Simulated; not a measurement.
# GaN (P6_3mc): C_N, q = 0

Wanted: the geometry of C_N at charge 0 in GaN (P6_3mc), and the states that it brings. We take a cell of 72 host atoms with 1 N taken out and 1 C put in.

Method: plane-wave PAW DFT, PBEsol; relaxation and single points of a defect supercell.

### Step 1. Starting point

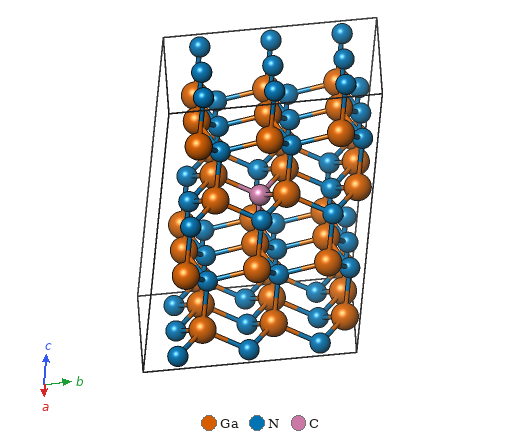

Start, viewed slightly off an axis; gallium orange, nitrogen blue, carbon pink. Some periodic images of atoms are drawn too.

The cell holds 72 atoms: 36 Ga, 35 N and 1 C. Its edges and angles: a = 9.549 Å, b = 9.549 Å, c = 10.371 Å, α = 90.0°, β = 90.0°, γ = 120.0°. It derives from GaN (space group P6_3mc). Nearest the centre at fractional (0.556, 0.444, 0.438): C35 at 0.00 Å, Ga58 at 1.95 Å, Ga26 at 1.95 Å, Ga34 at 1.95 Å, Ga33 at 1.95 Å, N28 at 3.18 Å, N32 at 3.18 Å, N60 at 3.18 Å.

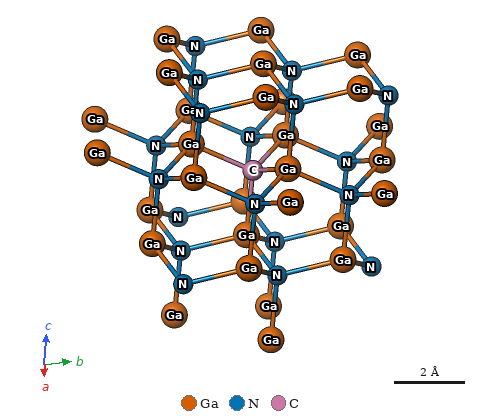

The atoms within 5 Å of the centre.

Structure file:

```xyz
72
Lattice="9.5486 0.0000 0.0000 -4.7743 8.2693 0.0000 0.0000 0.0000 10.3709" Properties=species:S:1:pos:R:3 pbc="T T T"
Ga    1.5914    0.9188    2.5885
Ga    0.0000    1.8376    5.1812
N     1.5914    0.9188    4.5415
N     0.0000    1.8376    1.9488
Ga    1.5914    0.9188    7.7739
Ga    0.0000    1.8376   10.3667
N     1.5914    0.9188    9.7270
N     0.0000    1.8376    7.1343
Ga    0.0000    3.6752    2.5885
Ga   -1.5915    4.5941    5.1812
N     0.0000    3.6752    4.5415
N    -1.5915    4.5941    1.9488
Ga    0.0000    3.6752    7.7739
Ga   -1.5915    4.5941   10.3667
N     0.0000    3.6752    9.7270
N    -1.5915    4.5941    7.1343
Ga   -1.5915    6.4317    2.5885
Ga   -3.1829    7.3505    5.1812
N    -1.5915    6.4317    4.5415
N    -3.1829    7.3505    1.9488
Ga   -1.5915    6.4317    7.7739
Ga   -3.1829    7.3505   10.3667
N    -1.5915    6.4317    9.7270
N    -3.1829    7.3505    7.1343
Ga    4.7743    0.9188    2.5885
Ga    3.1828    1.8376    5.1812
N     4.7743    0.9188    4.5415
N     3.1828    1.8376    1.9488
Ga    4.7743    0.9188    7.7739
Ga    3.1828    1.8376   10.3667
N     4.7743    0.9188    9.7270
N     3.1828    1.8376    7.1343
Ga    3.1829    3.6752    2.5885
Ga    1.5914    4.5941    5.1812
C     3.1829    3.6752    4.5415
N     1.5914    4.5941    1.9488
Ga    3.1829    3.6752    7.7739
Ga    1.5914    4.5941   10.3667
N     3.1829    3.6752    9.7270
N     1.5914    4.5941    7.1343
Ga    1.5915    6.4317    2.5885
Ga    0.0000    7.3505    5.1812
N     1.5915    6.4317    4.5415
N     0.0000    7.3505    1.9488
Ga    1.5915    6.4317    7.7739
Ga    0.0000    7.3505   10.3667
N     1.5915    6.4317    9.7270
N     0.0000    7.3505    7.1343
Ga    7.9572    0.9188    2.5885
Ga    6.3658    1.8376    5.1812
N     7.9572    0.9188    4.5415
N     6.3658    1.8376    1.9488
Ga    7.9572    0.9188    7.7739
Ga    6.3658    1.8376   10.3667
N     7.9572    0.9188    9.7270
N     6.3658    1.8376    7.1343
Ga    6.3658    3.6752    2.5885
Ga    4.7743    4.5941    5.1812
N     6.3658    3.6752    4.5415
N     4.7743    4.5941    1.9488
Ga    6.3658    3.6752    7.7739
Ga    4.7743    4.5941   10.3667
N     6.3658    3.6752    9.7270
N     4.7743    4.5941    7.1343
Ga    4.7743    6.4317    2.5885
Ga    3.1829    7.3505    5.1812
N     4.7743    6.4317    4.5415
N     3.1829    7.3505    1.9488
Ga    4.7743    6.4317    7.7739
Ga    3.1829    7.3505   10.3667
N     4.7743    6.4317    9.7270
N     3.1829    7.3505    7.1343
```

Known beforehand: the electronic dielectric constant, (5.83, 5.83, 6.02), and the static one, (10.10, 10.10, 11.18), computed on the host (DFPT, PBEsol).

The cell's shortest repeat is 9.5 Å.

Spin is on, and the cell's moment is fixed at 1 μB.

### Step 2. Relaxation, PBEsol

Random displacements of about 0.04 Å break the site symmetry at the start, so that the relaxation can reach a distorted minimum if there is one. Forces are taken at one point at (¼, ¼, ¼). The electron count is odd, so at least one spin is unpaired; this run locks the moment at 1 μB.

Input file q0_M1.relax/input.yaml:

```yaml
crystal:
  lattice:
    - [3.18286191, 0.0, 0.0]
    - [-1.59143095, 2.75643927, 0.0]
    - [0.0, 0.0, 5.18546213]
  atoms:
    - { symbol: Ga, position: [0.666667, 0.333333, 0.499179] }
    - { symbol: Ga, position: [0.333333, 0.666667, 0.999179] }
    - { symbol: "N", position: [0.666667, 0.333333, 0.875821] }
    - { symbol: "N", position: [0.333333, 0.666667, 0.375821] }
  supercell: [3, 3, 2]
  defects: [{ substitution: { at: 34, symbol: C } }]
basis:
  ecutwfc: 420
  xc_grid: 2
hamiltonian:
  xc: pbesol
  pseudopotentials: { kind: paw, paw: { folder: soft_1 }, xc_functional: pbe }
kpoints:
  mp_grid: { grid: [1, 1, 1], shift: [0.25, 0.25, 0.25] }
magnetization:
  spin_polarized: true
  initial_magnetization: 1
  spin_locking: { lock_magnetization: hard }
scf:
  occupations: { method: fixed }
  max_iter: 60
output:
  forces: true
  charged_corrections:
    epsilon: [5.83, 5.83, 6.02]
    static_epsilon: [10.1, 10.1, 11.18]
    defect_position: [0.555556, 0.444444, 0.43791]
relax:
  f_tol: 0.015
  max_steps: 60
  random_displacement: { amplitude: 0.04, seed: 3942 }
checkpoint:
  write: "../q0_M1.relax.run"
  compress: false
  write_wavefunctions: true
  write_every: 100000
```

Run with:

```bash
$ dft run input.yaml --threads 32 --pin off --max-ram 84787MiB --backend cuda --events-out ev --progress --plain --runs-dir out --max-vram 78GiB
```

Numbers of over 12 decimals in the logs are rounded to 6 here.

Log:

```text
[... repeated set-up lines and file paths are left out, and long positions are rounded to six places ...]
Engine: dft, aarch64-unknown-linux-gnu
Pseudopotentials: kind: paw
Pseudopotential: Ga, paw, valence charge 13, recommended cutoff 420 eV (normal), soft_1/Ga.paw
Pseudopotential: N, paw, valence charge 5, recommended cutoff 420 eV (normal), soft_1/N.paw
Pseudopotential: C, paw, valence charge 4, recommended cutoff 420 eV (normal), soft_1/C.paw
Functional definition: PBEsol
  exchange = pbesol_x
  correlation = pbesol_c
[...]
Crystal: 72 atoms, lattice volume = 818.891 Å³
Basis set: ecut = 420 eV, 15995 PW (Γ), exchange–correlation on 128×128×144 points (8 copies of the dense FFT grid, shifted against one another)
Bands: 396, of which v1, the nominal top of the filled ones, is band 324 counted from 1 (323 counted from 0)
Symmetry: 1 space group operations
k-points: 1
Non-local potential: Ga, projectors of the file, l = 0: 2, l = 1: 2, l = 2: 3, l = 3: 1
Non-local potential: N, projectors of the file, l = 0: 2, l = 1: 2, l = 2: 1
Non-local potential: C, projectors of the file, l = 0: 2, l = 1: 2, l = 2: 1
PAW form: soft (Blöchl's): semilocal exchange-correlation on the pseudo side does not see the compensation charge
PAW frozen core: Ga, regenerated for the run's functional, and the local potential with it (the file was generated under x = pbe(κ = 0.804, μ = 0.219515), c = pbe(β = 0.066725))
PAW frozen core: N, regenerated for the run's functional, and the local potential with it (the file was generated under x = pbe(κ = 0.804, μ = 0.219515), c = pbe(β = 0.066725))
PAW frozen core: C, regenerated for the run's functional, and the local potential with it (the file was generated under x = pbe(κ = 0.804, μ = 0.219515), c = pbe(β = 0.066725))
PAW one-centre angular grid: Ga, 590 points (default); XC on 64 Gauss nodes
PAW one-centre angular grid: N, 110 points (default); XC on 64 Gauss nodes
PAW one-centre angular grid: C, 110 points (default); XC on 64 Gauss nodes
Initial density: superposition of atomic densities (chi_scale 0.1, normalization cell, long waves kept (reshape's long-wave potential 0.22 eV rms))
Starting moments: Σ|m| = 1 μB on 72 of 72 sites
Initial wavefunctions: pseudopotential atomic-orbital guess
[...]
Functional: x = pbesol(κ = 0.804, μ = 0.123457), c = pbesol(β = 0.046)
SCF iter   1: F=—  HF=-148310.184468 eV  |Δ(HF+E_count)|=         —  Δρ=5.21e-2 (↑5.17e-2 ↓5.21e-2)  dr2=8.49e1  dr2_m=4.13e-2  M=1.000 μB ∫|m|=1.029 μB  Hψ=2044
preconditioner: auto → Resta (q_TF=auto, 2.623 Å⁻¹)  ε∞=4.9  [insulator: Δε(μ)=0.090 eV  Ē_g=16.755 eV  n_scr=236 (ndim 8)  ℏωp=33.0 eV  f_vac=0.000  ε∞_Penn≈4.9]
spin=Collinear: Resta preconditioning applied to the charge; magnetization (m = ρ↑ − ρ↓) channel mixes plain (no charge-response kernel on spin).
SCF iter   2: F=—  HF=-148294.584821 eV  |Δ(HF+E_count)|=    1.56e1  Δρ=3.20e-2 (↑3.16e-2 ↓3.20e-2)  dr2=2.79e1  dr2_m=1.42e-2  M=1.000 μB ∫|m|=1.041 μB  Hψ=1093
[...]
SCF iter  14: F=-148287.738183 eV  HF=-148287.738184 eV  |Δ(HF+E_count)|=   3.36e-7  Δρ=3.28e-6 (↑2.57e-6 ↓3.28e-6)  dr2=2.77e-7  dr2_m=9.19e-9  M=1.000 μB ∫|m|=1.109 μB  Hψ=2078
SCF 1 converged in 14 iterations: F = -148287.738183 eV  dr2 = 2.77e-7
  greatest PAW one-centre occupation: 0.996 electrons in one spin orbital (limit 2), on the Ga atom at site 56 (counted from 0), in its partial waves of l = 2
relax step   1: F+E_penalty+E_count = -148287.73818330 eV  Δ(F+E_penalty+E_count) = +0.000e0 eV  max|allowed force component| = 1.421e0 eV/Å  Δτ_max = 0.0000 Å  (14 SCF iters, dr2 threshold 5.63e-6 eV, accepted)
[... the SCF cycles and remarks between the steps are left out from here to the last step ...]
relax step   2: F+E_penalty+E_count = -148288.43436512 eV  Δ(F+E_penalty+E_count) = -6.962e-1 eV  max|allowed force component| = 7.878e-1 eV/Å  Δτ_max = 0.0535 Å  (6 SCF iters, dr2 threshold 1.00e-4 eV, accepted)
relax step   3: F+E_penalty+E_count = -148288.70587720 eV  Δ(F+E_penalty+E_count) = -2.715e-1 eV  max|allowed force component| = 2.577e-1 eV/Å  Δτ_max = 0.0797 Å  (6 SCF iters, dr2 threshold 3.88e-5 eV, accepted)
relax step   4: F+E_penalty+E_count = -148288.71799807 eV  Δ(F+E_penalty+E_count) = -1.212e-2 eV  max|allowed force component| = 3.423e-1 eV/Å  Δτ_max = 0.0765 Å  (8 SCF iters, dr2 threshold 7.10e-6 eV, accepted)
relax step   5: F+E_penalty+E_count = -148288.72676281 eV  Δ(F+E_penalty+E_count) = -8.765e-3 eV  max|allowed force component| = 2.751e-1 eV/Å  Δτ_max = 0.0620 Å  (6 SCF iters, dr2 threshold 1.25e-5 eV, accepted)
relax step   6: F+E_penalty+E_count = -148288.73337218 eV  Δ(F+E_penalty+E_count) = -6.609e-3 eV  max|allowed force component| = 2.130e-1 eV/Å  Δτ_max = 0.0497 Å  (6 SCF iters, dr2 threshold 4.89e-5 eV, accepted)
relax step   7: F+E_penalty+E_count = -148288.74291750 eV  Δ(F+E_penalty+E_count) = -9.545e-3 eV  max|allowed force component| = 1.130e-2 eV/Å  Δτ_max = 0.0205 Å  (6 SCF iters, dr2 threshold 2.72e-5 eV, accepted)
[...]
iter 1 solved again at ethr=4.63e-11 eV; its pass at ethr=3.10e-3 eV (dr2=2.99e-7 eV) is discarded
SCF iter   1: F=—  HF=-148288.742917 eV  |Δ(HF+E_count)|=         —  Δρ=3.20e-6 (↑3.07e-6 ↓3.20e-6)  dr2=3.01e-7  dr2_m=8.67e-9  M=1.000 μB ∫|m|=1.110 μB  Hψ=2002
[...]
SCF iter   2: F=—  HF=-148288.742917 eV  |Δ(HF+E_count)|=   8.97e-8  Δρ=2.35e-6 (↑2.27e-6 ↓2.35e-6)  dr2=1.62e-7  dr2_m=5.73e-9  M=1.000 μB ∫|m|=1.110 μB  Hψ=662
SCF iter   3: F=-148288.742918 eV  HF=-148288.742918 eV  |Δ(HF+E_count)|=   1.26e-7  Δρ=1.24e-6 (↑1.09e-6 ↓1.24e-6)  dr2=4.82e-8  dr2_m=4.60e-10  M=1.000 μB ∫|m|=1.110 μB  Hψ=2084
SCF 8 converged in 3 iterations: F = -148288.742918 eV  dr2 = 4.82e-8
relax step   8: F+E_penalty+E_count = -148288.74291757 eV  Δ(F+E_penalty+E_count) = -6.426e-8 eV  max|allowed force component| = 1.121e-2 eV/Å  Δτ_max = 0.0000 Å  (3 SCF iters, accepted)
[...]
NSCF: frozen V_eff on 1 k-points
the band table was solved once a step of the walk had ended and its energy, with any forces and stress, was formed, with the checks that follow a solve (3780 applications of the Hamiltonian). They found nothing against the state; [...]
SCF converged after 3 iterations
Magnetization: 1.0000 μB (324.0000 up, 323.0000 down)
Absolute magnetization: 1.1117 μB (∫|ρ↑−ρ↓|, with the PAW one-centre terms)
Spin contamination: 0.0018 ħ² per cell (⟨S²⟩ above its minimum at these occupations)
Per-site moments (μB) at R_I (Å): [(0.000180631, 0.801840), (0.000328908, 0.801769), (0.010175, 0.794835), [... 6 left out ...]
Free energy (F): -148288.742918 eV
Harris-Foulkes:  -148288.742918 eV  (|F-HF|=2.73e-8)
Internal energy: -148288.742918 eV  (E = F + TS)
E sigma→0 (E₀):  -148288.742918 eV
Fermi energy:    9.479270 (↑ 9.411294, ↓ 9.479270) eV
--- Per-component energies (eV) ---
  E_band       = -249.357029
  E_kinetic    = 8613.128403
  E_local      = -50806.618818  (includes V_loc(G=0)·N_el)
  E_nonlocal   = -1950.456295
  E_hartree    = 32124.579569
  E_xc         = -4358.108207
  E_vxc        = -4690.196574  (∫ρ·V_xc dr)
  E_paw        = -74849.071403  (= ΣΔE_a)
  E_vpaw       = -15664.399162  (= ΣTr[D̂ρ^β])
  E_aug_tail   = 0.024518  (compensation charges beyond the density's cutoff)
  E_ewald      = -57094.292492
  E_core_change = 32.071807  (= ΣΔE_core)
  E_smearing   = -0.000000  (= −TS)
  E_closure    = 0.000000  (closes the sum)
  Σ components = -148288.742918   (vs F -148288.742918, Δ=0.00e0)
--- Forces (eV/Å), atoms counted from 1 ---
  atom   1  Ga    -0.00036761    -0.00046035    -0.00138148
  atom   2  Ga     0.00213135     0.00086927     0.00034244
  [... 4 atoms left out ...]
  [... 66 more lines of this table ...]
  max |Σ_I F_I| component: 3.68e-5 eV/Å
--- Band table (eV) ---
  k-point 0 ↑: bands = ["-6.1933", "-6.0023", "-5.9571", "-5.9021", "-5.7648", "-5.7200", "-5.6175", "-5.6052", "-5.5801", "-5.5263", [... rest cut ...]
  k-point 0 ↓: bands = ["-6.1787", "-5.9838", "-5.9452", "-5.8849", "-5.7468", "-5.7035", "-5.6004", "-5.5887", "-5.5716", "-5.5109", [... rest cut ...]
--- Relaxed structure (8 steps of the walk, 8 accepted, 0 SCFs on fresh bases) ---
  F+E_penalty+E_count = -148288.74291757 eV   max|allowed force component| = 1.121e-2 eV/Å
  atoms:
    - { symbol: Ga, position: [0.223630, 0.111155, 0.249323] }
    - { symbol: Ga, position: [0.110545, 0.222122, 0.499359] }
    [... 4 atoms left out ...]
  [... 66 more lines of this table ...]
```

Elapsed: 10 s, on 1 × NVIDIA GB200 with 32 threads of Arm Neoverse V2, shared host; peak memory 1.5 GiB.

The steps of the relaxation:

```csv
step,energy less that of the first step (eV),largest force component (eV/Å)
1,0.0000,1.4215
2,-0.6962,0.7878
3,-0.9677,0.2577
4,-0.9798,0.3423
5,-0.9886,0.2751
6,-0.9952,0.2130
7,-1.0047,0.0113
8,-1.0047,0.0112
```

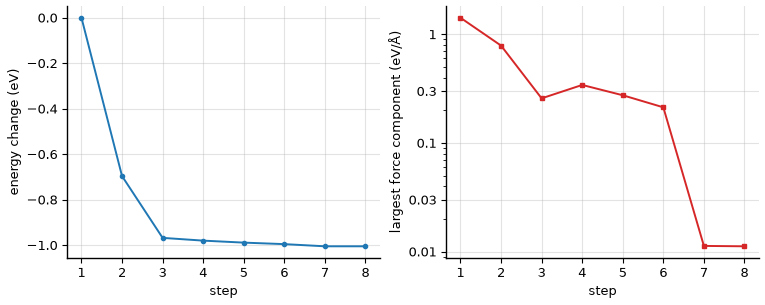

Energy and largest force along the relaxation.

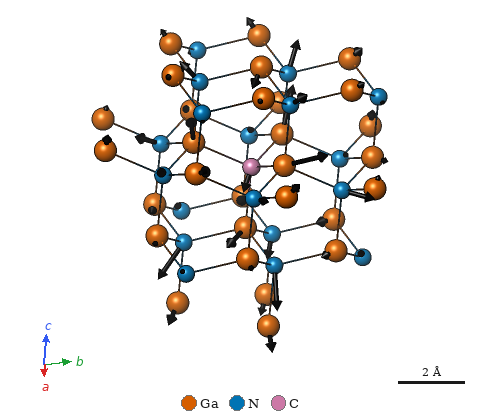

Displacements in the relaxation from the typed sites near the centre, exaggerated, the mean shift taken out; the longest in the cell stands for 0.04 Å.

The atoms that moved most (Å, from the sites as typed, ahead of the random displacement, the mean shift of all atoms taken out):

```csv
atom,dx,dy,dz,length
Ga26,-0.044,-0.002,0.008,0.044
Ga58,-0.021,0.038,0.006,0.044
Ga34,-0.013,0.006,0.041,0.044
N60,0.019,0.006,-0.036,0.041
N28,0.005,-0.020,-0.035,0.040
Ga33,0.026,-0.015,-0.010,0.031
N40,-0.010,0.006,0.028,0.030
N3,-0.021,-0.021,-0.002,0.030
```

The largest force component ends at 0.0112 eV/Å, within the tolerance of 0.015 eV/Å. The energy fell by 1.00 eV, counted from the randomly displaced start.

Neighbours of C35 at the end:

```csv
atom,distance (Å)
Ga33,1.944
Ga58,1.953
Ga26,1.953
Ga34,1.987
N27,3.171
N59,3.172
N36,3.180
N43,3.195
N11,3.196
N28,3.200
N60,3.201
N3,3.211
N67,3.212
N32,3.213
N64,3.213
N40,3.227
```

[end of part 1 of 2]

[Logs are printed without paths, hosts, clocks, repeated set-up lines and the standing remarks that a program may print on its own settings, such as how far it seeks lower states.]

[Hosts, paths, dates, database ids (printed as entryN), source tags and the programs' standing remarks are cut or masked in the printed files.]

[A defect's name tells the site on which it was built; relaxed atoms can leave that site.]

[For some hosts the program warned that the k-mesh of the response run may be too coarse for force constants and the static dielectric constant; such warnings are not shown here.]
